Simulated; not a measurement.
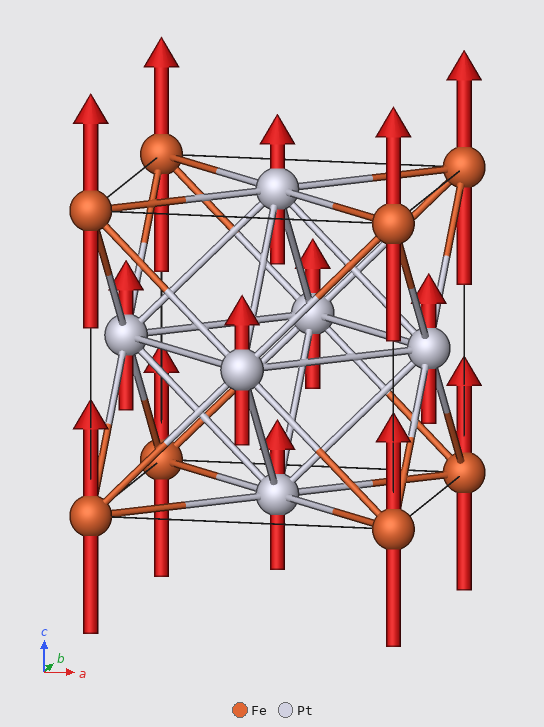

Drawn in the ball-and-stick manner and seen slightly off an axis. The lines enclose the simulation cell; boundary atoms appear with their images. Arrows are the site magnetic moments above 0.25 μB; longer means larger, and red and blue are up and down (without spin-orbit coupling the axis itself is arbitrary).

This is the state reached for FePt3. The numbers come from DFT PBEsol, scalar-relativistic, plane waves, PAW, using wavefunction cutoff 420 eV, k-points on a 10×10×10 grid, Gaussian smearing of 0.05 eV, collinear spins.

> Which kind of magnetic order is this?

Ferromagnetic (within this cell). Site moments: 1 Fe +3.3 μB and 3 Pt +0.4 μB. The net spin moment of the whole cell is 4.3 μB.

Provenance: a structure as deposited in the Crystallography Open Database. Earlier steps of the study may have refined or changed the cell and positions. A calculation with the program used it as input.

Run time: the PBEsol single point behind this (4 atoms in its input) took 15 s (wall time) on 4 threads of Intel Xeon at 2.5 GHz (Skylake/Cascade Lake), with a peak memory of 0.56 GiB. The host was shared with other jobs. The program was a development build.
